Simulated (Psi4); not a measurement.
**COF2 (SMILES O=C(F)F), step by step**

We compute a geometry optimisation (PBEh-3c/def2-mSVP), then the harmonic vibrations, then the energy (MP2/cc-pVTZ) of COF2. 

The calculation is run with Psi4 1.11.

**Measured values to compare with.**

NIST CCCBDB quotes, for the gas: dipole moment 0.95 D.

The runs below are set against these values where they give the same quantity.

## (1) The system as given

COF2: 4 atoms, total charge 0, spin state singlet. SMILES: `O=C(F)F`. All atoms were displaced at random from a relaxed shape. The run starts from this shape.

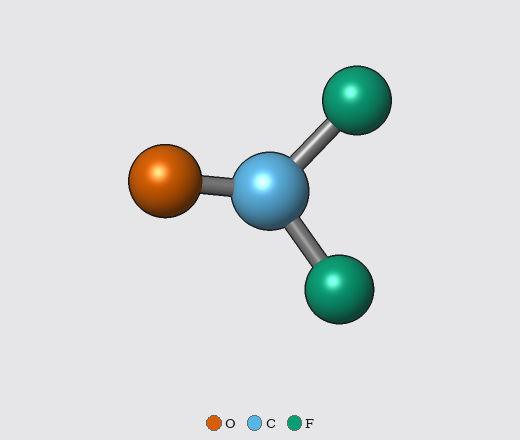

Viewed from a chosen angle; oxygen orange, carbon blue, fluorine teal.

## (2) A geometry optimisation at PBEh-3c/def2-mSVP (density fitting) (run 1)

Contents of input.in:

```
memory 1600 mb

molecule {
  0 1
  O     -1.175159    -0.223215     0.216733
  C     -0.079110    -0.126022    -0.031333
  F      0.904676    -0.766697     0.455332
  F      0.537107     0.944298    -0.509205
}

set reference rks
set geom_maxiter 60

E = opt('pbeh-3c')
print_variables()
```

The run is started by

```console
$ psi4 -n 1 input.in input.out
```

input.out:

```text
[...]
  Running in c1 symmetry.
[...]
  Nuclear repulsion =  122.999551826942749
[...]
  Multiplicity = 1
[...]
  Nalpha       = 16
  Nbeta        = 16
[...]
    Number of basis functions: 60
[...]
   @DF-RKS iter   1:  -312.26797723413250   -7.23030e-02   9.81636e-03 DIIS/ADIIS
[...]
   @DF-RKS iter   8:  -312.40466311392066   -7.38964e-13   5.53086e-09 DIIS
[...]
    Orbital Energies [Eh]
    ---------------------
    Doubly Occupied:
       1A    -25.178390     2A    -25.178280     3A    -19.549480
       4A    -10.717722     5A     -1.475072     6A     -1.397930
       7A     -1.232624     8A     -0.779686     9A     -0.706207
      10A     -0.659506    11A     -0.630872    12A     -0.558976
      13A     -0.549608    14A     -0.537429    15A     -0.463373
      16A     -0.423793
[...]
  @DF-RKS Final Energy:  -312.40466311392066
   => Energetics <=
    Nuclear Repulsion Energy =            120.2866662588400004
    One-Electron Energy =                -671.0428808239646514
    Two-Electron Energy =                 258.6282987154832540
    DFT Exchange-Correlation Energy =     -20.2888889215063557
    Empirical Dispersion Energy =           0.0121416572270937
    VV10 Nonlocal Energy =                  0.0000000000000000
    Total Energy =                       -312.4046631139206625
[...]
 Multipole Moments:
 ------------------------------------------------------------------------------------
     Multipole            Electronic (a.u.)      Nuclear  (a.u.)        Total (a.u.)
 ------------------------------------------------------------------------------------
 L = 1.  Multiply by 2.5417464519 to convert [e a0] to [Debye]
 Dipole X            :          1.5781740           -1.1352891            0.4428848
 Dipole Y            :          0.2514337           -0.1810976            0.0703361
 Dipole Z            :         -0.1889190            0.1363430           -0.0525760
 Magnitude           :                                                    0.4515068
[...]
  -Total Gradient:
     Atom            X                  Y                   Z
    ------   -----------------  -----------------  -----------------
       1       -0.000208571790    -0.000016090363    -0.000043965773
       2        0.000490350931    -0.000005234801     0.000137491509
       3       -0.000029882746     0.000057161672    -0.000077518116
       4        0.000011185215     0.000011428582    -0.000052750964
[...]
    Final optimized geometry and variables:
    Molecular point group: c1
    Full point group: C1
    Geometry (in Angstrom), charge = 0, multiplicity = 1:
    O           -1.302870635859    -0.207826498791     0.156282521555
    C           -0.158203088986    -0.025240244941     0.019249252225
    F            0.803376649984    -0.807253643039     0.435709965380
    F            0.393447180629     0.998167058871    -0.579443972502
  Variable Map:
  ----------------------------------------------------------------------------
  "CURRENT ENERGY"                      =>    -312.404663113921
  "CURRENT REFERENCE ENERGY"            =>    -312.404663113921
  "DD SOLVATION ENERGY"                 =>       0.000000000000
  "DFT FUNCTIONAL TOTAL ENERGY"         =>    -312.416804771148
[...]
```

On the terminal:

```text
Optimizer: Optimization complete!
```

Wall time 32 s (1 thread of Intel Xeon Platinum 8259CL at 2.50GHz (Skylake/Cascade Lake), shared host); peak memory 0.38 GiB.

Step by step:

| step | energy from the first frame kept (eV) | largest force (eV/Å) |
| --- | --- | --- |
| 0 | 0.0000 | 5.7142 |
| 1 | -0.4241 | 1.4211 |
| 2 | -0.3349 | 2.5910 |
| 3 | -0.4496 | 0.3843 |
| 4 | -0.4528 | 0.0686 |
| 5 | -0.4529 | 0.0262 |

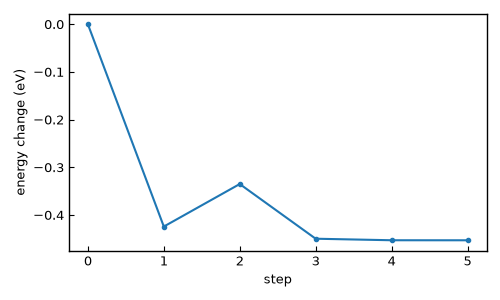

Energy along the run.

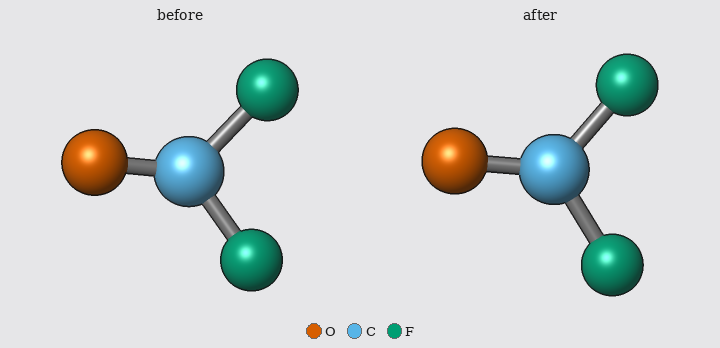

Before and after, at one scale.

After the run. Bond lengths: O1–C2 1.167 Å, C2–F3 1.308 Å, C2–F4 1.308 Å. Angles: O1–C2–F3 126.2°, O1–C2–F4 126.1°, F3–C2–F4 107.7°.

## (3) The harmonic vibrations at PBEh-3c/def2-mSVP (density fitting) (run 2)

Contents of cf2o.dat:

```
memory 1.6 GB

molecule geom {
  0 1
  O     -1.187012    -0.233715     0.187607
  C     -0.042345    -0.051129     0.050573
  F      0.919235    -0.833142     0.467034
  F      0.509305     0.972278    -0.548120
}

set t 600.0
set rotational_symmetry_number 1

frequency('pbeh-3c')
```

The run is started by

```console
$ psi4 -i cf2o.dat -o cf2o.out -n 1
```

cf2o.out (excerpt; [...] marks lines left out):

```text
[...]
  Running in c1 symmetry.
[...]
  Nuclear repulsion =  120.286695574608004
[...]
  Multiplicity = 1
[...]
  Nalpha       = 16
  Nbeta        = 16
[...]
    Number of basis functions: 60
[...]
   @DF-RKS iter   1:  -312.27789853418193   -1.99784e-01   9.94775e-03 DIIS/ADIIS
[...]
   @DF-RKS iter  11:  -312.40466315557063   -4.66116e-12   4.02471e-09 DIIS
[...]
  @DF-RKS Final Energy:  -312.40466315557063
   => Energetics <=
    Nuclear Repulsion Energy =            120.2756128153408639
    One-Electron Energy =                -671.0213566054369494
    Two-Electron Energy =                 258.6176972785497696
    DFT Exchange-Correlation Energy =     -20.2887568014884465
    Empirical Dispersion Energy =           0.0121401574640865
    VV10 Nonlocal Energy =                  0.0000000000000000
    Total Energy =                       -312.4046631555706313
[...]
 Multipole Moments:
 ------------------------------------------------------------------------------------
     Multipole            Electronic (a.u.)      Nuclear  (a.u.)        Total (a.u.)
 ------------------------------------------------------------------------------------
[...]
  -Total Gradient:
     Atom            X                  Y                   Z
    ------   -----------------  -----------------  -----------------
       1       -0.000236244441    -0.000031052860    -0.000034549369
       2        0.000393855547    -0.000042850267     0.000161545674
       3        0.000045729082    -0.000072447797    -0.000005901554
       4        0.000060887800     0.000188176377    -0.000154776067
[...]
  ==> Harmonic Vibrational Analysis <==
[...]
  Freq [cm^-1]                 587.4267            640.6770            817.1558
[...]
  IR activ [km/mol]             4.8735             10.1345             43.3284
[...]
  Freq [cm^-1]                1025.2360           1362.8046           2099.6881
[...]
  IR activ [km/mol]            47.5683             408.0835            463.8516
[...]
  Total E_0, Enthalpy at 0 [K]                                                         -312.38977987 [Eh]
[...]
  Total H, Enthalpy at  600.00 [K]                                                     -312.37915673 [Eh]
[...]
  Total G, Gibbs energy at  600.00 [K]                                                 -312.44825983 [Eh]
[...]
```

On the terminal:

```text
Warning: used thermodynamics relations inappropriate for low-frequency modes: ['587.4267']
```

Run time: 94 s. Hardware: 1 thread of Intel Xeon Platinum 8259CL at 2.50GHz (Skylake/Cascade Lake), shared host; peak memory 0.37 GiB.

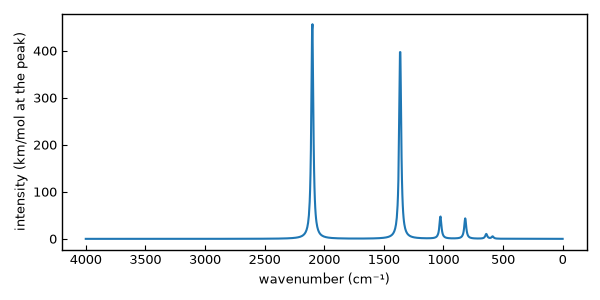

Harmonic infrared spectrum, unscaled, lines broadened by 10 cm⁻¹.

## (4) The energy at MP2/cc-pVTZ (density fitting, density fitting for correlation) (run 3)

Contents of job.dat:

```
memory 1.6 GB

molecule {
  0 1
  O     -2.24312759    -0.44165734     0.35452585
  C     -0.08002045    -0.09661981     0.09556912
  F      1.73710239    -1.57441020     0.88256635
  F      0.96244696     1.83733914    -1.03579668
  units au
}

set basis cc-pVTZ
set freeze_core true

energy('mp2')
```

The run is started by

```console
$ psi4 -n 1 job.dat job.out
```

job.out:

```text
[...]
  Running in c1 symmetry.
[...]
  Nuclear repulsion =  120.286695667608797
[...]
  Multiplicity = 1
[...]
  Nalpha       = 16
  Nbeta        = 16
[...]
    Number of basis functions: 120
[...]
   @DF-RHF iter   1:  -311.60548036727795   -5.06474e-01   5.09669e-03 ADIIS/DIIS
[...]
   @DF-RHF iter  11:  -311.73792359539857   -3.46745e-11   8.92230e-09 DIIS
[...]
    Orbital Energies [Eh]
    ---------------------
    Doubly Occupied:
       1A    -26.388931     2A    -26.388817     3A    -20.615650
       4A    -11.528847     5A     -1.762689     6A     -1.684431
       7A     -1.478565     8A     -0.956562     9A     -0.864923
      10A     -0.817221    11A     -0.804108    12A     -0.724894
      13A     -0.703245    14A     -0.702564    15A     -0.575280
      16A     -0.556062
[...]
  @DF-RHF Final Energy:  -311.73792359539857
   => Energetics <=
    Nuclear Repulsion Energy =            120.2866956676087966
    One-Electron Energy =                -670.9436627846580450
    Two-Electron Energy =                 238.9190435216506501
    Total Energy =                       -311.7379235953985699
[...]
 Multipole Moments:
 ------------------------------------------------------------------------------------
     Multipole            Electronic (a.u.)      Nuclear  (a.u.)        Total (a.u.)
 ------------------------------------------------------------------------------------
 L = 1.  Multiply by 2.5417464519 to convert [e a0] to [Debye]
 Dipole X            :          1.5984998           -1.1352889            0.4632109
 Dipole Y            :          0.2546744           -0.1810975            0.0735769
 Dipole Z            :         -0.1912685            0.1363432           -0.0549253
 Magnitude           :                                                    0.4722232
[...]
```

Wall time 4.8 s (1 thread of Intel Xeon Platinum 8259CL at 2.50GHz (Skylake/Cascade Lake), shared host); peak memory 0.24 GiB.

## (5) Results

| quantity | value |
| --- | --- |
| run 1, PBEh-3c/def2-mSVP: total energy at the end | -312.40466 Eh |
| run 1, PBEh-3c/def2-mSVP: dipole moment | 1.15 D |
| run 1, PBEh-3c/def2-mSVP: HOMO energy | -11.53 eV |
| run 1, PBEh-3c/def2-mSVP: LUMO energy | 0.67 eV |
| run 1, PBEh-3c/def2-mSVP: HOMO–LUMO gap | 12.20 eV |
| run 2, PBEh-3c/def2-mSVP: lowest harmonic wavenumber | 587 cm⁻¹ |
| run 2, PBEh-3c/def2-mSVP: highest harmonic wavenumber | 2100 cm⁻¹ |
| run 2, PBEh-3c/def2-mSVP: zero-point energy | 39.1 kJ/mol |
| run 3, MP2/cc-pVTZ: total energy | -312.61363 Eh |
| run 3, MP2/cc-pVTZ: HOMO energy (Hartree–Fock orbitals) | -15.13 eV |
| run 3, MP2/cc-pVTZ: LUMO energy (Hartree–Fock orbitals) | 4.54 eV |
| run 3, MP2/cc-pVTZ: HOMO–LUMO gap (Hartree–Fock orbitals) | 19.67 eV |
| run 3, MP2/cc-pVTZ: correlation energy (4 core orbitals frozen) | -875.7 mEh |

The program (run 2, PBEh-3c/def2-mSVP) took a symmetry number of 1 where this shape has 2, so the entropy in its output is too high by R ln(2/1) = 1.38 cal/(mol K). The optimisation (run 1, PBEh-3c/def2-mSVP) took 6 steps and changed the energy by -0.453 eV. At PBEh-3c/def2-mSVP: The measured dipole moment is 0.95 D (NIST CCCBDB); the computed value is 0.20 D (21 %) too high. All 6 modes (run 2, PBEh-3c/def2-mSVP) are real, so the shape is a minimum at this level.
